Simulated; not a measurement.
# TiO: crystal structure

TiO, hexagonal, space group P6̄2m (No. 189), a = 5.016 Å and c = 2.876 Å. Cell and atoms were relaxed with PBE.

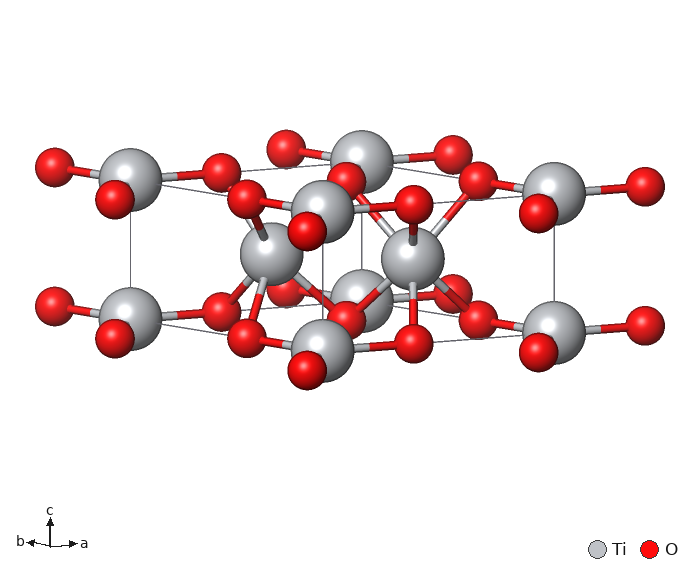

Atoms beyond the cell are drawn where they complete the neighbours of those inside.

Of the 3 Ti atoms in the cell, 2 have six O neighbours, 2.11 Å away, at the corners of a trigonal prism. The other 1 has three O neighbours, 1.97 Å away, in a flat triangle. Each O is bound to five Ti. Taken together, the bonds run through the whole crystal in three dimensions.

The conventional cell holds 3 formula units in 62.7 Å³, which makes a density of 5.08 g/cm³. The run says nothing on whether this crystal structure is the stable one.

Cost of the run (cell relaxation, PBE, TiO, 6 atoms, k-mesh 9×9×13, cutoff 420 eV): 90 s of wall time on 1 thread of Arm Neoverse V2, shared host.
